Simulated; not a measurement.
HBr: geometry relaxation

System: HBr.
Method: RKS PBE0-D4/def2-TZVP.

Figures and captions count atoms from 1; the log counts them from 0 in places.

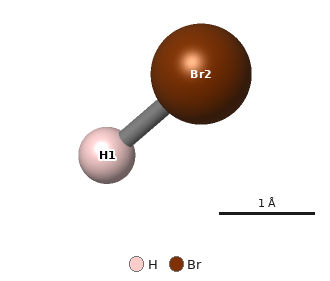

*The structure as given in the input (ball-and-stick view, seen at an oblique angle; atoms are numbered from 1 in the order of the input).*

Bond lengths as drawn: Br–H 1.43 Å.

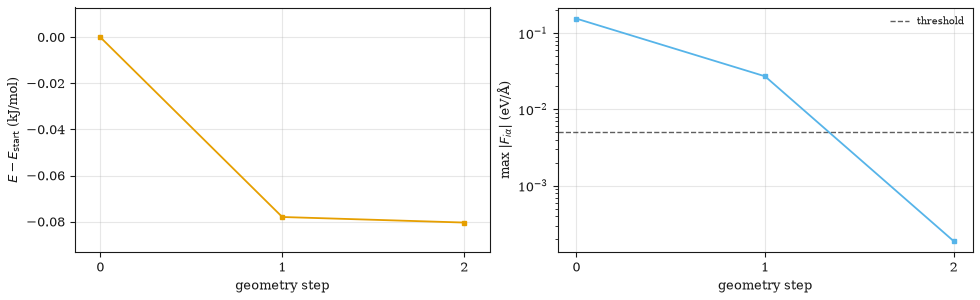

*Progress of the relaxation, step by step (the first geometry is step 0 here and step 1 in the log).*

The largest moves after the best rigid fit, 0.004 Å, are those of H1 and Br2. Largest moves by element: Br 0.004 Å, H 0.004 Å. Among the contacts that change: H1–Br2 1.429 → 1.421 Å. The energy falls by 0.08 kJ/mol in 2 geometry steps. Largest force component: 0.16 eV/Å at the start, 0.00019 eV/Å at the end. (Atoms are counted from 1 in the order of the input.)

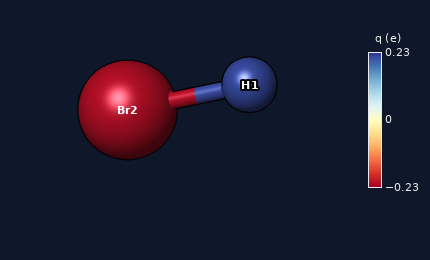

*Mulliken charges, as the colour of each atom (ball-and-stick view, seen at a tilt; atoms are numbered from 1 in the order of the input).*

By element: H +0.22 and Br −0.22 e.

The input and output of the run follow.

Input
```yaml
crystal:
  periodic: [false, false, false]
  atoms:
    - {symbol: H, position_ang: [-1.560712, -0.913099, 2.277763]}
    - {symbol: Br, position_ang: [-1.069596, -1.991035, 1.479164]}
basis:
  gaussian: {orbitals: def2-TZVP}
hamiltonian: {xc: pbe0, dispersion: d4}
relax: {f_tol: 0.005, max_steps: 200}
```

Run as:
```bash
dft run in.yaml --threads 8 --pin off --events-out ev --progress --plain --max-ram 19148MiB
```

The program's output
```
Functional definition: PBE0
  name "PBE0"
  cite "Adamo & Barone, J. Chem. Phys. 110, 6158 (1999) doi:10.1063/1.478522"
  cite "Perdew, Burke & Ernzerhof, Phys. Rev. Lett. 77, 3865 (1996) doi:10.1103/PhysRevLett.77.3865"
  parent pbe
  parameter a = 0.25
  parameter kappa = 0.804
  parameter beta = 0.06672455060314922
  exchange = (1 - a)*pbe_x(kappa = kappa, mu = beta*pi^2/3) + a*exact_x
  correlation = pbe_c(beta = beta)
457 factors; their error is unknown
mean field evaluation 1: about -70054.0288 eV, gradient 6.5e0 eV
mean field evaluation 2: about -70054.0934 eV, gradient 3.6e0 eV
mean field evaluation 4: about -70054.1311 eV, gradient 7.0e-2 eV
mean field evaluation 8: about -70054.5719 eV, gradient 5.7e-3 eV
mean field -70054.57194622 eV, -2574.4580343292 hartree, gradient 2.2e-5 eV, S^2 0.000000; 0 other end points of the search recorded, 0 dependent functions left out
the calculation of the forces begins
reference -70054.57196351 eV, -2574.4580349645 hartree; 18, 18 occupied and 36, 36 virtual orbitals, 457 factors
relax step   1: F+E_penalty+E_count = -70054.57746821 eV  Δ(F+E_penalty+E_count) = +0.000e0 eV  max|allowed force component| = 1.551e-1 eV/Å  Δτ_max = 0.0000 Å  (23 SCF iters, accepted)
these checks for a lower state are left out or cut short: starts, cluster_reference, orbital_swaps, neighbouring_geometries, increment
457 factors; their error is unknown
mean field evaluation 16: about -70054.1322 eV, gradient 2.6e-4 eV
mean field -70054.57275663 eV, -2574.4580641112 hartree, gradient 9.2e-6 eV, S^2 0.000000; 0 other end points of the search recorded, 0 dependent functions left out
the calculation of the forces begins
reference -70054.57277391 eV, -2574.4580647462 hartree; 18, 18 occupied and 36, 36 virtual orbitals, 457 factors
relax step   2: F+E_penalty+E_count = -70054.57827641 eV  Δ(F+E_penalty+E_count) = -8.082e-4 eV  max|allowed force component| = 2.720e-2 eV/Å  Δτ_max = 0.0033 Å  (29 SCF iters, accepted)
these checks for a lower state are left out or cut short: starts, cluster_reference, orbital_swaps, neighbouring_geometries, increment
457 factors; their error is unknown
mean field -70054.57278216 eV, -2574.4580650495 hartree, gradient 9.1e-6 eV, S^2 0.000000; 0 other end points of the search recorded, 0 dependent functions left out
the calculation of the forces begins
reference -70054.57279944 eV, -2574.4580656844 hartree; 18, 18 occupied and 36, 36 virtual orbitals, 457 factors
relax step   3: F+E_penalty+E_count = -70054.57830148 eV  Δ(F+E_penalty+E_count) = -2.507e-5 eV  max|allowed force component| = 1.877e-4 eV/Å  Δτ_max = 0.0007 Å  (29 SCF iters, accepted)
457 factors; their error is unknown
mean field evaluation 32: about -70054.1322 eV, gradient 1.2e-4 eV
mean field -70054.57278216 eV, -2574.4580650495 hartree, gradient 9.1e-6 eV, S^2 0.000000; 1 other end points of the search recorded, 0 dependent functions left out
the calculation of the forces begins
reference -70054.57279944 eV, -2574.4580656844 hartree; 18, 18 occupied and 36, 36 virtual orbitals, 457 factors
Total energy: -70054.57831875 eV, -2574.4582685155 hartree
Atom 0 at    -1.559326    -0.916141     2.275509 Å, force    -0.000086     0.000188     0.000139 eV/Å
Atom 1 at    -1.070982    -1.987993     1.481418 Å, force     0.000086    -0.000188    -0.000139 eV/Å
Dipole moment:    -0.068183     0.149654     0.110872 e Å
```

Trajectory as extended XYZ (Å, eV, eV/Å), 3 frames, from step=1 to step=3
```
2
Properties=species:S:1:pos:R:3:forces:R:3 step=1 energy=-70054.57747
H    -1.5607   -0.9131    2.2778    0.0707  -0.1551  -0.1149
Br   -1.0696   -1.9910    1.4792   -0.0707   0.1551   0.1149
2
Properties=species:S:1:pos:R:3:forces:R:3 step=2 energy=-70054.57828
H    -1.5596   -0.9156    2.2759    0.0124  -0.0272  -0.0202
Br   -1.0707   -1.9885    1.4810   -0.0124   0.0272   0.0202
2
Properties=species:S:1:pos:R:3:forces:R:3 step=3 energy=-70054.57830
H    -1.5593   -0.9161    2.2755   -0.0001   0.0002   0.0001
Br   -1.0710   -1.9880    1.4814    0.0001  -0.0002  -0.0001
```

Summary

```tsv
quantity	value
outcome	converged
total energy	−70054.5783 eV
mean-field energy	−70054.5728 eV
dispersion energy	−0.0055 eV
SCF solution under orbital rotations	stable
largest force (length of the vector) at the end	under 0.001 eV/Å
dipole moment	0.95 D
hardware	8 threads of Arm Neoverse V1, 23 GiB of memory available, shared host
wall time	0.7 s (CPU time 3.2 s)
peak memory	0.56 GiB
```
